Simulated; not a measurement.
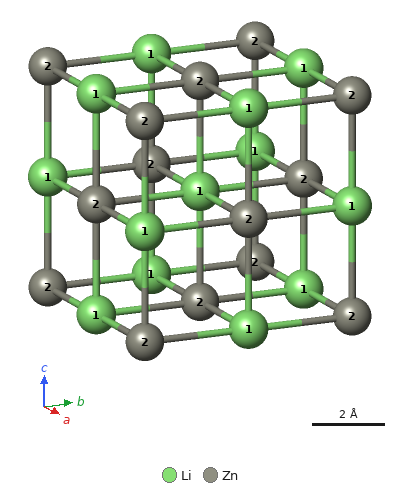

The input geometry (ball-and-stick view of the cell 4 times as large as that of the calculation, set on its symmetry axes, seen at an oblique angle; atoms are numbered from 1 in the order of the input).

# LiZn: geometry relaxation (part 1 of 2)

System: LiZn (Fm-3m, 2 atoms in the cell).
Method: DFT PBE, scalar-relativistic, plane waves, PAW, no spin polarisation.

The structure derives from a Materials Project entry. It belongs to a series of runs on one base structure; here: 2 of 3 Li taken out, relaxed. Figures and captions count atoms from 1; the log counts them from 0 in places.

### Log
```
Engine: dft, x86_64-unknown-linux-gnu
Pseudopotentials: kind: paw
Pseudopotential: Li, paw, valence charge 3, recommended cutoff 420 eV (normal), Li.paw
Pseudopotential: Zn, paw, valence charge 12, recommended cutoff 420 eV (normal), Zn.paw
Functional definition: PBE
  parameter kappa = 0.804
  parameter beta = 0.06672455060314922
  exchange = pbe_x(kappa = kappa, mu = beta*pi^2/3)
  correlation = pbe_c(beta = beta)
Crystal: 2 atoms, lattice volume = 65.440 Å³
Basis set: ecut = 420 eV, 1243 PW (Γ), exchange–correlation on 64×64×64 points (8 copies of the dense FFT grid, shifted against one another)
Bands: 12, of which v1, the nominal top of the filled ones, is band 8 counted from 1 (7 counted from 0)
Symmetry: 48 space group operations
Space group: Fm-3m (ITA 225), of the structure as read, at distance tolerance 4.0e-5 Å
k-points: 16 of 216
Non-local potential: Li, projectors of the file, l = 0: 3, l = 1: 2, l = 2: 1
Non-local potential: Zn, projectors of the file, l = 0: 2, l = 1: 2, l = 2: 3, l = 3: 1
PAW form: soft (Blöchl's): semilocal exchange-correlation on the pseudo side does not see the compensation charge
PAW one-centre angular grid: Li, 110 points (default); XC on 64 Gauss nodes
PAW one-centre angular grid: Zn, 590 points (default); XC on 64 Gauss nodes
Initial density: superposition of atomic densities (neutral atoms: chi_scale 0, normalization atom), corrected by the library's trained network
Initial wavefunctions: pseudopotential atomic-orbital guess
Functional: x = pbe(κ = 0.804, μ = 0.2195149727645171), c = pbe(β = 0.06672455060314922)
SCF iter   1: F=—  HF=-3522.896687 eV  |F-HF|=—  |Δ(HF+E_count)|=         —  Δρ=1.02e-3  dr2=5.19e-4  ethr=1.77e-3  ⟨swp⟩=4.9  Hψ=1018  notcnv=0
preconditioner: auto → none  [insulator: Δε(μ)=0.225 eV  Ē_g=9.518 eV  σ=0.100 eV  W_gap=0.83  n_scr=14 (ndim 8)  ℏωp=16.6 eV  f_vac=0.000  D(μ)=1.54/eV (n_scr^D=14)  ε∞_Penn≈4.0]
SCF iter   2: F=—  HF=-3522.896479 eV  |F-HF|=—  |Δ(HF+E_count)|=   2.07e-4  Δρ=6.30e-4  dr2=3.54e-4  ethr=3.46e-6  ⟨swp⟩=2.3  Hψ=375  notcnv=0
SCF iter   3: F=—  HF=-3522.896642 eV  |F-HF|=—  |Δ(HF+E_count)|=   1.63e-4  Δρ=8.25e-4  dr2=3.11e-4  ethr=2.36e-6  ⟨swp⟩=2.0  Hψ=288  notcnv=0
SCF iter   4: F=—  HF=-3522.896545 eV  |F-HF|=—  |Δ(HF+E_count)|=   9.68e-5  Δρ=2.12e-4  dr2=6.79e-5  ethr=2.07e-6  ⟨swp⟩=2.0  Hψ=265  notcnv=0
SCF iter   5: F=—  HF=-3522.896525 eV  |F-HF|=—  |Δ(HF+E_count)|=   2.03e-5  Δρ=9.57e-5  dr2=8.53e-6  ethr=4.53e-7  ⟨swp⟩=1.9  Hψ=225  notcnv=0
SCF iter   6: F=-3522.896522 eV  HF=-3522.896522 eV  |F-HF|=1.20e-8  |Δ(HF+E_count)|=   2.92e-6  Δρ=4.63e-6  dr2=1.60e-8  ethr=6.67e-10  ⟨swp⟩=4.9  Hψ=1029  notcnv=0
SCF 1 converged in 6 iterations: F = -3522.896522 eV  dr2 = 1.60e-8
  greatest PAW one-centre occupation: 1.000 electrons in one spin orbital (limit 2), on the Li atom at site 0 (counted from 0), in its partial waves of l = 0
relax step   1: F+E_penalty+E_count = -3522.89652175 eV  Δ(F+E_penalty+E_count) = +0.000e0 eV  max|allowed force component| = 3.735e-30 eV/Å  Δτ_max = 0.0000 Å  P = -3.969 GPa  Ω = 65.440 Å³  (6 SCF iters, dr2 threshold 1.00e-7 eV, accepted)
Crystal: 2 atoms, lattice volume = 56.231 Å³
Basis set: ecut = 420 eV, 1067 PW (Γ), exchange–correlation on 64×64×64 points (8 copies of the dense FFT grid, shifted against one another)
Initial density: handed on by an earlier stage of this run
Initial wavefunctions: those handed on with the density
iter 1 solved again at ethr=7.35e-5 eV; its pass at ethr=3.10e-3 eV (dr2=1.10e-2 eV) is discarded
SCF iter   1: F=—  HF=-3523.132982 eV  |F-HF|=—  |Δ(HF+E_count)|=         —  Δρ=3.22e-3  dr2=1.15e-2  ethr=7.35e-5  ⟨swp⟩=1.0  Hψ=1469  notcnv=0
preconditioner: auto → none  [insulator: Δε(μ)=0.110 eV  Ē_g=9.854 eV  σ=0.100 eV  W_gap=0.56  n_scr=14 (ndim 8)  ℏωp=17.9 eV  f_vac=0.000  D(μ)=2.08/eV (n_scr^D=14)  ε∞_Penn≈4.3]
SCF iter   2: F=—  HF=-3523.129386 eV  |F-HF|=—  |Δ(HF+E_count)|=   3.60e-3  Δρ=2.65e-3  dr2=1.89e-3  ethr=7.35e-5  ⟨swp⟩=2.0  Hψ=368  notcnv=0
SCF iter   3: F=—  HF=-3523.128337 eV  |F-HF|=—  |Δ(HF+E_count)|=   1.05e-3  Δρ=4.80e-4  dr2=3.32e-4  ethr=1.26e-5  ⟨swp⟩=2.0  Hψ=400  notcnv=0
SCF iter   4: F=—  HF=-3523.128194 eV  |F-HF|=—  |Δ(HF+E_count)|=   1.43e-4  Δρ=1.21e-4  dr2=1.82e-5  ethr=2.21e-6  ⟨swp⟩=2.6  Hψ=253  notcnv=0
SCF iter   5: F=—  HF=-3523.128188 eV  |F-HF|=—  |Δ(HF+E_count)|=   6.49e-6  Δρ=1.79e-5  dr2=2.40e-7  ethr=1.22e-7  ⟨swp⟩=2.7  Hψ=264  notcnv=0
SCF iter   6: F=-3523.128188 eV  HF=-3523.128188 eV  |F-HF|=4.06e-10  |Δ(HF+E_count)|=   6.76e-8  Δρ=1.30e-6  dr2=1.74e-9  ethr=1.33e-9  ⟨swp⟩=5.8  Hψ=947  notcnv=0
SCF 2 converged in 6 iterations: F = -3523.128188 eV  dr2 = 1.74e-9
relax step   2: F+E_penalty+E_count = -3523.12818793 eV  Δ(F+E_penalty+E_count) = -2.317e-1 eV  max|allowed force component| = 2.379e-30 eV/Å  Δτ_max = 0.0000 Å  P = -4.002 GPa  Ω = 56.231 Å³  energy of the carried Pulay correction = +1.005e-3 eV  (6 SCF iters, dr2 threshold 2.00e-7 eV, accepted)
Crystal: 2 atoms, lattice volume = 48.017 Å³
Basis set: ecut = 420 eV, 941 PW (Γ), exchange–correlation on 64×64×64 points (8 copies of the dense FFT grid, shifted against one another)
iter 1 solved again at ethr=9.57e-5 eV; its pass at ethr=3.10e-3 eV (dr2=1.44e-2 eV) is discarded
SCF iter   1: F=—  HF=-3523.332642 eV  |F-HF|=—  |Δ(HF+E_count)|=         —  Δρ=4.30e-3  dr2=1.46e-2  ethr=9.57e-5  ⟨swp⟩=1.0  Hψ=1503  notcnv=0
preconditioner: auto → none  [insulator: Δε(μ)=0.423 eV  Ē_g=10.394 eV  σ=0.100 eV  W_gap=0.55  n_scr=14 (ndim 8)  ℏωp=19.3 eV  f_vac=0.000  D(μ)=2.63/eV (n_scr^D=26)  ε∞_Penn≈4.5]
SCF iter   2: F=—  HF=-3523.328228 eV  |F-HF|=—  |Δ(HF+E_count)|=   4.41e-3  Δρ=3.26e-3  dr2=2.32e-3  ethr=9.57e-5  ⟨swp⟩=2.0  Hψ=368  notcnv=0
SCF iter   3: F=—  HF=-3523.326773 eV  |F-HF|=—  |Δ(HF+E_count)|=   1.46e-3  Δρ=6.02e-4  dr2=4.08e-4  ethr=1.55e-5  ⟨swp⟩=2.0  Hψ=406  notcnv=0  defer=1
SCF iter   4: F=—  HF=-3523.326585 eV  |F-HF|=—  |Δ(HF+E_count)|=   1.87e-4  Δρ=1.40e-4  dr2=1.51e-5  ethr=2.72e-6  ⟨swp⟩=2.4  Hψ=244  notcnv=0  defer=2
SCF iter   5: F=—  HF=-3523.326580 eV  |F-HF|=—  |Δ(HF+E_count)|=   5.48e-6  Δρ=2.61e-5  dr2=1.88e-7  ethr=1.33e-9  ⟨swp⟩=5.1  Hψ=1165  notcnv=0
SCF iter   6: F=-3523.326580 eV  HF=-3523.326580 eV  |F-HF|=1.82e-11  |Δ(HF+E_count)|=   3.11e-8  Δρ=1.40e-6  dr2=8.76e-10  ethr=1.25e-9  ⟨swp⟩=2.2  Hψ=666  notcnv=0
SCF 3 converged in 6 iterations: F = -3523.326580 eV  dr2 = 8.76e-10
relax step   3: F+E_penalty+E_count = -3523.32657969 eV  Δ(F+E_penalty+E_count) = -1.984e-1 eV  max|allowed force component| = 1.264e-29 eV/Å  Δτ_max = 0.0000 Å  P = -3.590 GPa  Ω = 48.017 Å³  energy of the carried Pulay correction = +2.039e-3 eV  (6 SCF iters, dr2 threshold 2.00e-7 eV, accepted)
Crystal: 2 atoms, lattice volume = 40.466 Å³
Basis set: ecut = 420 eV, 749 PW (Γ), exchange–correlation on 64×64×64 points (8 copies of the dense FFT grid, shifted against one another)
iter 1 solved again at ethr=1.32e-4 eV; its pass at ethr=3.10e-3 eV (dr2=1.97e-2 eV) is discarded
SCF iter   1: F=—  HF=-3523.476851 eV  |F-HF|=—  |Δ(HF+E_count)|=         —  Δρ=6.07e-3  dr2=1.98e-2  ethr=1.32e-4  ⟨swp⟩=1.0  Hψ=1594  notcnv=0
preconditioner: auto → Kerker (q_TF=auto, 2.312 Å⁻¹)  [metal: Δε(μ)=0.047 eV  Ē_g=11.023 eV  σ=0.100 eV  W_gap=0.25  n_scr=14 (ndim 8)  ℏωp=21.0 eV  f_vac=0.000  D(μ)=2.31/eV (n_scr^D=14)]
SCF iter   2: F=—  HF=-3523.471217 eV  |F-HF|=—  |Δ(HF+E_count)|=   5.63e-3  Δρ=2.41e-3  dr2=3.65e-3  ethr=1.32e-4  ⟨swp⟩=2.0  Hψ=368  notcnv=0
SCF iter   3: F=—  HF=-3523.469508 eV  |F-HF|=—  |Δ(HF+E_count)|=   1.71e-3  Δρ=1.83e-3  dr2=2.75e-3  ethr=2.43e-5  ⟨swp⟩=2.0  Hψ=400  notcnv=0
SCF iter   4: F=—  HF=-3523.468463 eV  |F-HF|=—  |Δ(HF+E_count)|=   1.04e-3  Δρ=7.13e-4  dr2=1.39e-4  ethr=1.84e-5  ⟨swp⟩=2.0  Hψ=271  notcnv=0  defer=2
SCF iter   5: F=—  HF=-3523.468490 eV  |F-HF|=—  |Δ(HF+E_count)|=   2.66e-5  Δρ=9.08e-5  dr2=4.25e-6  ethr=9.24e-7  ⟨swp⟩=2.0  Hψ=263  notcnv=0  defer=3
SCF iter   6: F=—  HF=-3523.468492 eV  |F-HF|=—  |Δ(HF+E_count)|=   2.45e-6  Δρ=4.28e-5  dr2=6.39e-7  ethr=2.83e-8  ⟨swp⟩=2.0  Hψ=293  notcnv=0  defer=3
SCF iter   7: F=-3523.468493 eV  HF=-3523.468493 eV  |F-HF|=2.18e-9  |Δ(HF+E_count)|=   1.47e-7  Δρ=1.03e-5  dr2=5.47e-8  ethr=1.33e-9  ⟨swp⟩=7.0  Hψ=1037  notcnv=0
SCF 4 converged in 7 iterations: F = -3523.468493 eV  dr2 = 5.47e-8
relax step   4: F+E_penalty+E_count = -3523.46849261 eV  Δ(F+E_penalty+E_count) = -1.419e-1 eV  max|allowed force component| = 1.553e-30 eV/Å  Δτ_max = 0.0000 Å  P = -2.071 GPa  Ω = 40.466 Å³  energy of the carried Pulay correction = +3.131e-3 eV  (7 SCF iters, dr2 threshold 2.00e-7 eV, accepted)
Crystal: 2 atoms, lattice volume = 33.909 Å³
Basis set: ecut = 420 eV, 645 PW (Γ), exchange–correlation on 64×64×64 points (8 copies of the dense FFT grid, shifted against one another)
iter 1 solved again at ethr=1.70e-4 eV; its pass at ethr=3.10e-3 eV (dr2=2.55e-2 eV) is discarded
SCF iter   1: F=—  HF=-3523.500119 eV  |F-HF|=—  |Δ(HF+E_count)|=         —  Δρ=8.21e-3  dr2=2.53e-2  ethr=1.70e-4  ⟨swp⟩=1.4  Hψ=1717  notcnv=0
preconditioner: auto → none  [insulator: Δε(μ)=0.699 eV  Ē_g=11.876 eV  σ=0.100 eV  W_gap=0.58  n_scr=8 (ndim 8)  ℏωp=23.0 eV  f_vac=0.000  D(μ)=2.42/eV (n_scr^D=26)  ε∞_Penn≈4.7]
SCF iter   2: F=—  HF=-3523.492439 eV  |F-HF|=—  |Δ(HF+E_count)|=   7.68e-3  Δρ=5.02e-3  dr2=3.63e-3  ethr=1.69e-4  ⟨swp⟩=2.1  Hψ=369  notcnv=0
SCF iter   3: F=—  HF=-3523.489619 eV  |F-HF|=—  |Δ(HF+E_count)|=   2.82e-3  Δρ=9.37e-4  dr2=5.27e-4  ethr=2.42e-5  ⟨swp⟩=2.0  Hψ=488  notcnv=0  defer=8
SCF iter   4: F=—  HF=-3523.489271 eV  |F-HF|=—  |Δ(HF+E_count)|=   3.48e-4  Δρ=2.33e-4  dr2=1.20e-5  ethr=3.52e-6  ⟨swp⟩=2.5  Hψ=288  notcnv=0  defer=8
SCF iter   5: F=—  HF=-3523.489258 eV  |F-HF|=—  |Δ(HF+E_count)|=   1.36e-5  Δρ=2.93e-5  dr2=1.16e-7  ethr=1.33e-9  ⟨swp⟩=6.5  Hψ=1285  notcnv=0
SCF iter   6: F=-3523.489258 eV  HF=-3523.489258 eV  |F-HF|=4.42e-9  |Δ(HF+E_count)|=   3.22e-8  Δρ=4.42e-6  dr2=2.92e-9  ethr=7.76e-10  ⟨swp⟩=5.8  Hψ=936  notcnv=0
SCF 5 converged in 6 iterations: F = -3523.489258 eV  dr2 = 2.92e-9
relax step   5: F+E_penalty+E_count = -3523.48925770 eV  Δ(F+E_penalty+E_count) = -2.077e-2 eV  max|allowed force component| = 5.456e-30 eV/Å  Δτ_max = 0.0000 Å  P = +1.662 GPa  Ω = 33.909 Å³  energy of the carried Pulay correction = +4.211e-3 eV  (6 SCF iters, dr2 threshold 2.00e-7 eV, accepted)
Crystal: 2 atoms, lattice volume = 36.081 Å³
Basis set: ecut = 420 eV, 725 PW (Γ), exchange–correlation on 64×64×64 points (8 copies of the dense FFT grid, shifted against one another)
iter 1 solved again at ethr=2.50e-5 eV; its pass at ethr=3.10e-3 eV (dr2=3.75e-3 eV) is discarded
SCF iter   1: F=—  HF=-3523.501548 eV  |F-HF|=—  |Δ(HF+E_count)|=         —  Δρ=3.11e-3  dr2=3.93e-3  ethr=2.50e-5  ⟨swp⟩=1.8  Hψ=1583  notcnv=0
preconditioner: auto → none  [insulator: Δε(μ)=0.664 eV  Ē_g=11.885 eV  σ=0.100 eV  W_gap=0.51  n_scr=8 (ndim 8)  ℏωp=22.3 eV  f_vac=0.000  D(μ)=2.35/eV (n_scr^D=26)  ε∞_Penn≈4.5]
SCF iter   2: F=—  HF=-3523.500406 eV  |F-HF|=—  |Δ(HF+E_count)|=   1.14e-3  Δρ=1.95e-3  dr2=5.80e-4  ethr=2.50e-5  ⟨swp⟩=2.0  Hψ=368  notcnv=0
SCF iter   3: F=—  HF=-3523.499942 eV  |F-HF|=—  |Δ(HF+E_count)|=   4.64e-4  Δρ=3.65e-4  dr2=8.73e-5  ethr=3.86e-6  ⟨swp⟩=2.0  Hψ=387  notcnv=0
SCF iter   4: F=—  HF=-3523.499879 eV  |F-HF|=—  |Δ(HF+E_count)|=   6.23e-5  Δρ=8.18e-5  dr2=1.57e-6  ethr=5.82e-7  ⟨swp⟩=2.4  Hψ=303  notcnv=0
SCF iter   5: F=-3523.499878 eV  HF=-3523.499878 eV  |F-HF|=5.75e-8  |Δ(HF+E_count)|=   1.03e-6  Δρ=5.92e-6  dr2=7.67e-9  ethr=1.33e-9  ⟨swp⟩=7.4  Hψ=1131  notcnv=0
SCF 6 converged in 5 iterations: F = -3523.499878 eV  dr2 = 7.67e-9
relax step   6: F+E_penalty+E_count = -3523.49987839 eV  Δ(F+E_penalty+E_count) = -1.062e-2 eV  max|allowed force component| = 5.637e-30 eV/Å  Δτ_max = 0.0000 Å  P = +0.041 GPa  Ω = 36.081 Å³  energy of the carried Pulay correction = +3.839e-3 eV  (5 SCF iters, dr2 threshold 2.00e-7 eV, accepted)
Basis set: ecut = 420 eV, 725 PW (Γ), exchange–correlation on 50×50×50 points (8 copies of the dense FFT grid, shifted against one another)
Initial wavefunctions: pseudopotential atomic-orbital guess (no wavefunctions were taken with the density)
iter 1 solved again at ethr=8.22e-7 eV; its pass at ethr=3.10e-3 eV (dr2=1.23e-4 eV) is discarded
SCF iter   1: F=—  HF=-3523.498346 eV  |F-HF|=—  |Δ(HF+E_count)|=         —  Δρ=2.66e-4  dr2=8.21e-6  ethr=8.22e-7  ⟨swp⟩=2.1  Hψ=1476  notcnv=0
preconditioner: auto → none  [insulator: Δε(μ)=0.665 eV  Ē_g=11.793 eV  σ=0.100 eV  W_gap=0.53  n_scr=8 (ndim 8)  ℏωp=22.3 eV  f_vac=0.000  D(μ)=2.37/eV (n_scr^D=26)  ε∞_Penn≈4.6]
SCF iter   2: F=—  HF=-3523.498351 eV  |F-HF|=—  |Δ(HF+E_count)|=   5.57e-6  Δρ=3.47e-4  dr2=2.08e-5  ethr=5.47e-8  ⟨swp⟩=2.0  Hψ=294  notcnv=0
SCF iter   3: F=—  HF=-3523.498354 eV  |F-HF|=—  |Δ(HF+E_count)|=   2.65e-6  Δρ=9.93e-5  dr2=2.79e-6  ethr=5.47e-8  ⟨swp⟩=2.0  Hψ=296  notcnv=0
SCF iter   4: F=—  HF=-3523.498350 eV  |F-HF|=—  |Δ(HF+E_count)|=   3.74e-6  Δρ=1.38e-5  dr2=2.51e-8  ethr=1.86e-8  ⟨swp⟩=2.0  Hψ=291  notcnv=0
SCF iter   5: F=—  HF=-3523.498350 eV  |F-HF|=—  |Δ(HF+E_count)|=   1.45e-7  Δρ=8.03e-7  dr2=1.03e-10  ethr=3.07e-12  ⟨swp⟩=3.0  Hψ=791  notcnv=0
SCF iter   6: F=-3523.498350 eV  HF=-3523.498350 eV  |F-HF|=1.46e-11  |Δ(HF+E_count)|=  2.89e-10  Δρ=1.92e-7  dr2=5.03e-12  ethr=1.00e-12  ⟨swp⟩=1.8  Hψ=599  notcnv=0
SCF 7 converged in 6 iterations: F = -3523.498350 eV  dr2 = 5.03e-12
relax step   7: F+E_penalty+E_count = -3523.49835027 eV  Δ(F+E_penalty+E_count) = +1.528e-3 eV  max|allowed force component| = 6.935e-30 eV/Å  Δτ_max = 0.0000 Å  P = +0.016 GPa  Ω = 36.081 Å³  stress off target by 1.65e-2 GPa  SCF on the basis re-selected at this cell (its energy is not comparable with the rows above)  (6 SCF iters)
```

Timing: the PBE cell relaxation behind this (2 atoms in its input) needed 3.1 s of wall time on 2 threads of Intel Xeon Platinum 8488C (Sapphire Rapids), with a peak memory of 0.38 GiB. Launch command: `dft run input.yaml --threads 2 --pin off --max-ram 5120MiB --backend cpu --events-out ev --progress --plain --runs-dir out`. The host was shared, so the time is rough. The program was a development build.
